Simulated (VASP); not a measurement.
# Gap of ZnS, level by level, part 2 of 2

How far up the ladder of functionals must one climb to get the gap of ZnS right? Left out of this account: 1 further run (bands with local mBJ: VASP's path bands are not those of the converged potential at this level). LASPH is on for some levels and off for others; the table marks which. The start is a cell from a database of measured crystal structures.

VASP 6.6.1, plane waves and PAW; the level of theory is named at each step.

So far, least gap on mesh and path (eV): step 2 (bands, level LDA) 1.88; step 4 (bands, level r2SCAN) 2.67; step 5 (bands, level TB-mBJ) 3.70; step 6 (bands, level BLYP) 2.12; step 8 (bands, level HSE06) 3.35.

The database entry behind the starting cell differs from later determinations by our own check (about 0.1 % short), so it need not match the best structure at ambient conditions.

## (10) Bands with PBE-EpsX, ε∞ used 5.989

This step: PBE-EpsX, exact-exchange share 1/5.989; plane waves and PAW (Zn, S) (VASP 6.6.1).

Here the share of exact exchange is set to the inverse of the computed dielectric constant, since screening weakens exchange.

File INCAR:

```
SYSTEM = ZnS
PREC = Accurate
ENCUT = 400
EDIFF = 1E-06
NELM = 100
ISMEAR = 0
SIGMA = 0.02
LREAL = .FALSE.
ALGO = Normal
LHFCALC = .TRUE.
AEXX = 0.167
GGA = PE
LASPH = .TRUE.
NBANDS = 15
PRECFOCK = Fast
HFRCUT = -1
LORBIT = 11
LWAVE = .FALSE.
LCHARG = .FALSE.
KPAR = 4
```

File POSCAR:

```
ZnS
1.0
    0.0000000000      2.7020000000      2.7020000000
    2.7020000000      0.0000000000      2.7020000000
    2.7020000000      2.7020000000      0.0000000000
Zn S
1 1
Direct
    0.2500000000      0.2500000000      0.2500000000
    0.0000000000      0.0000000000      0.0000000000
```

File KPOINTS:

```
Automatic mesh
0
Gamma
5 5 5
0 0 0
```

File KPOINTS_OPT:

```
Line mode
6
Line-mode
Reciprocal
  0.00000000   0.00000000   0.00000000 GAMMA
  0.50000000   0.00000000   0.50000000 X

  0.50000000   0.00000000   0.50000000 X
  0.50000000   0.25000000   0.75000000 W

  0.50000000   0.25000000   0.75000000 W
  0.37500000   0.37500000   0.75000000 K

  0.37500000   0.37500000   0.75000000 K
  0.00000000   0.00000000   0.00000000 GAMMA

  0.00000000   0.00000000   0.00000000 GAMMA
  0.50000000   0.50000000   0.50000000 L

  0.50000000   0.50000000   0.50000000 L
  0.62500000   0.25000000   0.62500000 U

  0.62500000   0.25000000   0.62500000 U
  0.50000000   0.25000000   0.75000000 W

  0.50000000   0.25000000   0.75000000 W
  0.50000000   0.50000000   0.50000000 L

  0.50000000   0.50000000   0.50000000 L
  0.37500000   0.37500000   0.75000000 K

  0.62500000   0.25000000   0.62500000 U
  0.50000000   0.00000000   0.50000000 X
```

PAW data sets: Zn and S (PBE family, release 64).

Started as:

```
mpirun -np 4 vasp_std
```

The job ended after 8.6 min (4 MPI ranks of AMD EPYC 7R43, shared host; peak memory 0.54 GiB).

The k-mesh is coarse for unscreened exact exchange, which converges slowly with it. The share of exact exchange rests on that dielectric constant; a constant that is too large makes it too small.

The electronic bands at the labelled points (eV, zero at the valence-band top; v1 is the highest filled band, c1 the lowest empty one):

```csv
point,v4,v3,v2,v1,c1,c2,c3,c4
Γ,-6.91,0.00,0.00,0.00,3.37,7.74,7.74,7.74
X,-6.66,-4.90,-2.32,-2.32,4.52,5.34,12.52,13.63
W,-6.48,-4.79,-2.92,-2.85,6.91,7.53,9.27,9.52
K,-6.53,-4.85,-3.30,-1.90,5.33,7.34,10.80,11.29
Γ,-6.91,0.00,0.00,0.00,3.37,7.74,7.74,7.74
L,-6.69,-5.55,-0.90,-0.90,4.60,8.25,8.25,10.26
U,-6.53,-4.85,-3.30,-1.90,5.33,7.34,10.80,11.29
W,-6.48,-4.79,-2.92,-2.85,6.91,7.53,9.27,9.52
L,-6.69,-5.55,-0.90,-0.90,4.60,8.25,8.25,10.26
K,-6.53,-4.85,-3.30,-1.90,5.33,7.34,10.80,11.29
jump to U,-6.53,-4.85,-3.30,-1.90,5.33,7.34,10.80,11.29
X,-6.66,-4.90,-2.32,-2.32,4.52,5.34,12.52,13.63
```

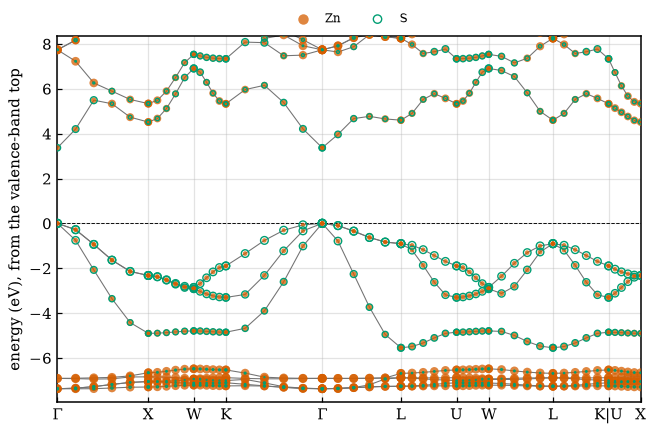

Electronic bands along the path; dots are coloured as in the legend, and their area grows with the weight.

The gap is 3.37 eV, direct at Γ. Against LDA that is +1.49 eV; this run took 25 times the core time, on fewer points of the path. The direct gap lies -0.48 eV from the measured 3.85 eV.

## (11) Bands with r2SCANh

This step: r2SCANh; plane waves and PAW (Zn, S) (VASP 6.6.1).

r2SCANh replaces a tenth of the r2SCAN exchange by exact exchange.

Edit INCAR of step 10 so:

```diff
@@ -10,4 +10,4 @@
 LHFCALC = .TRUE.
-AEXX = 0.167
-GGA = PE
+AEXX = 0.1
+METAGGA = R2SCAN
 LASPH = .TRUE.
```

POSCAR is that of step 10.

KPOINTS is that of step 10.

KPOINTS_OPT is that of step 10.

Started as:

```
mpirun -np 4 vasp_std
```

Wall time 9.7 min (4 MPI ranks); peak memory 0.57 GiB.

The electronic bands at the labelled points (eV, zero at the valence-band top; v1 is the highest filled band, c1 the lowest empty one):

```csv
point,v4,v3,v2,v1,c1,c2,c3,c4
Γ,-6.59,0.00,0.00,0.00,3.34,7.64,7.64,7.64
X,-6.36,-4.82,-2.33,-2.33,4.34,5.18,12.57,13.69
W,-6.18,-4.75,-2.91,-2.86,6.71,7.42,9.22,9.40
K,-6.23,-4.80,-3.29,-1.90,5.17,7.19,10.73,11.22
Γ,-6.59,0.00,0.00,0.00,3.34,7.64,7.64,7.64
L,-6.38,-5.53,-0.91,-0.91,4.51,8.12,8.12,10.15
U,-6.23,-4.80,-3.29,-1.90,5.17,7.19,10.73,11.22
W,-6.18,-4.75,-2.91,-2.86,6.71,7.42,9.22,9.40
L,-6.38,-5.53,-0.91,-0.91,4.51,8.12,8.12,10.15
K,-6.23,-4.80,-3.29,-1.90,5.17,7.19,10.73,11.22
jump to U,-6.23,-4.80,-3.29,-1.90,5.17,7.19,10.73,11.22
X,-6.36,-4.82,-2.33,-2.33,4.34,5.18,12.57,13.69
```

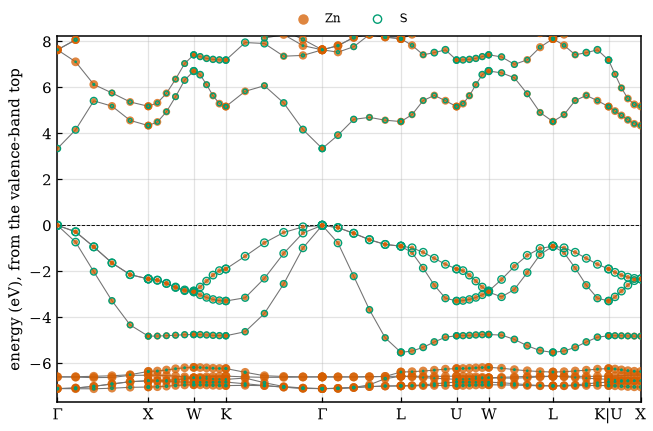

Electronic bands along the path; dots are coloured as in the legend, and their area grows with the weight.

The gap is 3.34 eV, direct at Γ. Against LDA that is +1.46 eV; this run took 28 times the core time, on fewer points of the path. The direct gap lies -0.51 eV from the measured 3.85 eV.

## (12) Bands with r2SCAN0

This step: r2SCAN0; plane waves and PAW (Zn, S) (VASP 6.6.1).

r2SCAN0 replaces a quarter of the r2SCAN exchange by unscreened exact exchange. A prediction first. If the gap is linear in the share of exact exchange, r2SCAN (2.67 eV at 0) and r2SCANh (3.34 eV at 0.100) give a slope of 6.71 eV per unit share, so a share of 0.250 should give 4.35 eV.

Edit INCAR of step 11 so:

```diff
@@ -10,3 +10,3 @@
 LHFCALC = .TRUE.
-AEXX = 0.1
+AEXX = 0.25
 METAGGA = R2SCAN
```

POSCAR is that of step 11.

KPOINTS is that of step 11.

KPOINTS_OPT is that of step 11.

Started as:

```
mpirun -np 4 vasp_std
```

Elapsed: 10 min, on 4 MPI ranks; peak memory 0.53 GiB; 42 min of CPU time.

Electronic bands along the path, in eV, zero at the valence-band top; v1 is the highest filled band, c1 the lowest empty one:

```csv
point,v4,v3,v2,v1,c1,c2,c3,c4
Γ,-7.58,0.00,0.00,0.00,4.36,8.75,8.75,8.75
X,-7.30,-5.08,-2.40,-2.40,5.27,6.23,13.79,14.99
W,-7.13,-4.90,-3.06,-2.93,7.71,8.65,10.35,10.45
K,-7.18,-4.98,-3.43,-1.96,6.16,8.32,11.87,12.43
Γ,-7.58,0.00,0.00,0.00,4.36,8.75,8.75,8.75
L,-7.34,-5.72,-0.93,-0.93,5.57,9.21,9.21,11.25
U,-7.18,-4.98,-3.43,-1.96,6.16,8.32,11.87,12.43
W,-7.13,-4.90,-3.06,-2.93,7.71,8.65,10.35,10.45
L,-7.34,-5.72,-0.93,-0.93,5.57,9.21,9.21,11.25
K,-7.18,-4.98,-3.43,-1.96,6.16,8.32,11.87,12.43
jump to U,-7.18,-4.98,-3.43,-1.96,6.16,8.32,11.87,12.43
X,-7.30,-5.08,-2.40,-2.40,5.27,6.23,13.79,14.99
```

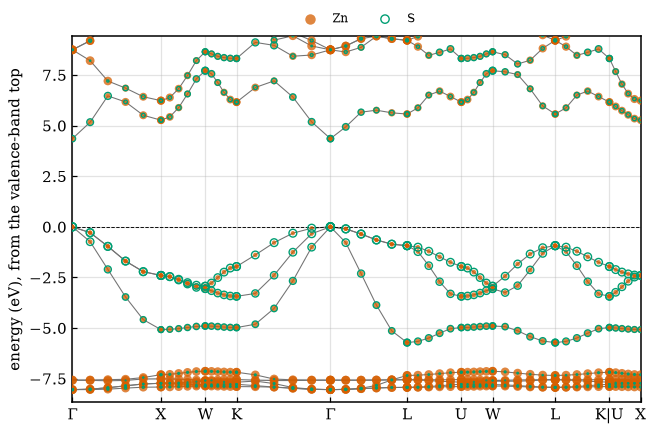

Electronic bands along the path; dots are coloured as in the legend, and their area grows with the weight.

The gap is 4.36 eV, direct at Γ. Against LDA that is +2.48 eV; this run took 30 times the core time, on fewer points of the path. The direct gap lies +0.51 eV from the measured 3.85 eV. The straight line predicted 4.35 eV, which is -0.01 eV off.

## (13) Bands with HSEsol

This step: HSEsol; plane waves and PAW (Zn, S) (VASP 6.6.1).

HSEsol is the screened hybrid built on PBEsol.

Edit INCAR of step 12 so:

```diff
@@ -11,3 +11,4 @@
 AEXX = 0.25
-METAGGA = R2SCAN
+GGA = PS
+HFSCREEN = 0.2
 LASPH = .TRUE.
@@ -15,3 +16,2 @@
 PRECFOCK = Fast
-HFRCUT = -1
 LORBIT = 11
```

POSCAR is that of step 12.

KPOINTS is that of step 12.

KPOINTS_OPT is that of step 12.

Started as:

```
mpirun -np 4 vasp_std
```

Run time: 9.5 min. Hardware: 4 MPI ranks; peak memory 0.85 GiB.

Electronic bands along the path, in eV, zero at the valence-band top; v1 is the highest filled band, c1 the lowest empty one:

```csv
point,v4,v3,v2,v1,c1,c2,c3,c4
Γ,-7.45,0.00,0.00,0.00,3.20,7.62,7.62,7.62
X,-7.17,-5.05,-2.38,-2.38,4.25,5.17,12.44,13.62
W,-7.00,-4.89,-3.02,-2.91,6.69,7.50,9.14,9.32
K,-7.05,-4.95,-3.39,-1.94,5.11,7.22,10.67,11.23
Γ,-7.45,0.00,0.00,0.00,3.20,7.62,7.62,7.62
L,-7.21,-5.67,-0.92,-0.92,4.44,8.12,8.12,10.08
U,-7.05,-4.95,-3.39,-1.94,5.11,7.22,10.67,11.23
W,-7.00,-4.89,-3.02,-2.91,6.69,7.50,9.14,9.32
L,-7.21,-5.67,-0.92,-0.92,4.44,8.12,8.12,10.08
K,-7.05,-4.95,-3.39,-1.94,5.11,7.22,10.67,11.23
jump to U,-7.05,-4.95,-3.39,-1.94,5.11,7.22,10.67,11.23
X,-7.17,-5.05,-2.38,-2.38,4.25,5.17,12.44,13.62
```

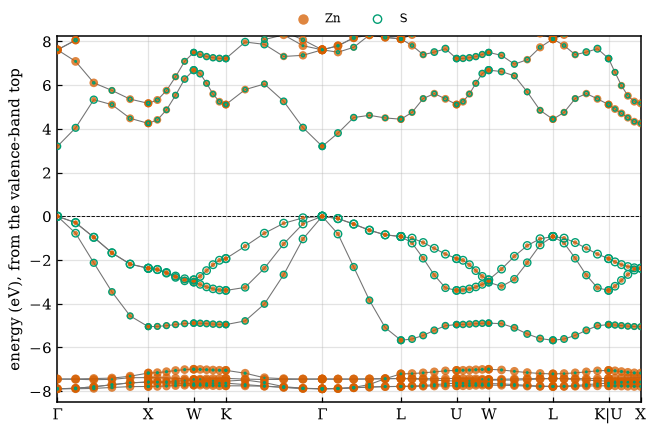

Electronic bands along the path; dots are coloured as in the legend, and their area grows with the weight.

The gap is 3.20 eV, direct at Γ. Against LDA that is +1.32 eV; this run took 27 times the core time, on fewer points of the path. The direct gap lies -0.65 eV from the measured 3.85 eV.

## (14) The ladder as a table

This step: ladder of functionals on one cell; plane waves and PAW (VASP 6.6.1).

Derived from the runs above.

A gap of 0 means none; cost is the wall time of each run, as given at its step, times its ranks, without the set-up around it; LASPH differs between rows, which moves results and costs too. Results by level, by row:

```csv
level,gap (eV),least direct gap (eV),pressure (GPa),cost (core minutes),LASPH
LDA,1.877,1.877,-4.38,1.4,off
PBE,2.109,2.109,1.62,1.6,off
r2SCAN,2.671,2.671,-0.85,7.87,on
TB-mBJ,3.7,3.7,-,4.6,on
BLYP,2.119,2.119,5.35,1.73,off
HSE06,3.348,3.348,-,38.2,on
PBE-EpsX,3.37,3.37,-,34.4,on
r2SCANh,3.342,3.342,-,38.7,on
r2SCAN0,4.357,4.357,-,41.8,on
HSEsol,3.201,3.201,-,38.1,on
```

## (15) What came out

```json
{
  "gap, LDA": "1.88 eV",
  "gap, PBE": "2.11 eV",
  "gap, r2SCAN": "2.67 eV",
  "gap, TB-mBJ": "3.70 eV",
  "gap, BLYP": "2.12 eV",
  "gap, HSE06": "3.35 eV",
  "gap, PBE-EpsX": "3.37 eV",
  "gap, r2SCANh": "3.34 eV",
  "gap, r2SCAN0": "4.36 eV",
  "gap, HSEsol": "3.20 eV"
}
```

What this shows: For ZnS the functional decides between a gap of 1.88 eV (LDA) and 4.36 eV (r2SCAN0), while across these levels the cost spans a factor of 30. The cheapest level whose direct gap lies within 0.27 eV of experiment (a bound picked here) is TB-mBJ, at 4.6 core minutes. In most such crystals zero-point and thermal motion narrow the gap, so the static value to match lies above the measured one, and levels a little over it fare better than the table shows. HSE06 moves the gap by +1.24 eV from PBE, at about 24 times the core time, though on fewer points of the path. On r2SCAN the gap grows with the share of exact exchange: 2.67 eV at none, 3.34 eV at 0.10, 4.36 eV at 0.25. TB-mBJ lands +0.35 eV from HSE06 at 12 % of its cost. All levels use one geometry and one mesh, kept coarse to afford the hybrids, so no gap here is fully converged. Costs come from a shared host, and the hybrids use PRECFOCK = Fast. These are single-particle gaps of a static lattice, without excitons or temperature. LASPH is on for some levels and off for others, so differences between them are not the functional's alone.

Calculation against experiment:

```
                  quantity  measured              LDA              PBE           r2SCAN           TB-mBJ            HSE06         PBE-EpsX          r2SCAN0
band gap (direct gap) (eV)      3.85  1.88 (-1.97 eV)  2.11 (-1.74 eV)  2.67 (-1.18 eV)  3.70 (-0.15 eV)  3.35 (-0.50 eV)  3.37 (-0.48 eV)  4.36 (+0.51 eV)
```

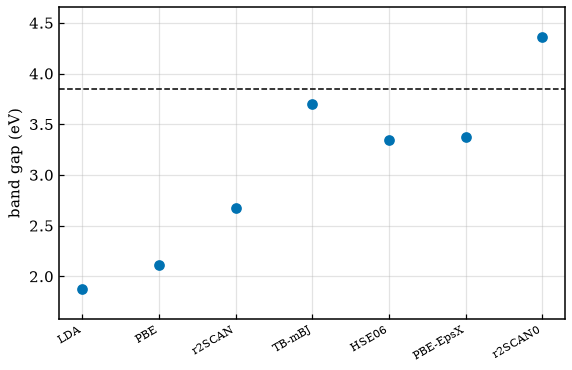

The band gap by level; the dashed line is the measured value.

Measured values from arxiv:0911.5022 (2009).

**Verdict.** For the band gap, of the levels listed nearest comes TB-mBJ (-0.15 eV, good agreement) and farthest LDA (-1.97 eV, a clear miss). Zero-point and thermal motion shift the measured gap. No cell relaxation is part of this session.

[Lines on the potential files, build, host, timing and source positions are cut from VASP's logs without a mark.]

[Logs are printed without paths, hosts, clocks, repeated set-up lines and the standing remarks that a program may print on its own settings, such as how far it seeks lower states.]

[Hosts, paths, dates, database ids (printed as entryN), source tags and the programs' standing remarks are cut or masked in the printed files.]

[A measured line is paired with the nearest computed mode of its activity, which favours agreement.]

[In band tables of VASP the shares of atoms and orbitals are scaled to a sum of 1 inside the atoms' spheres.]
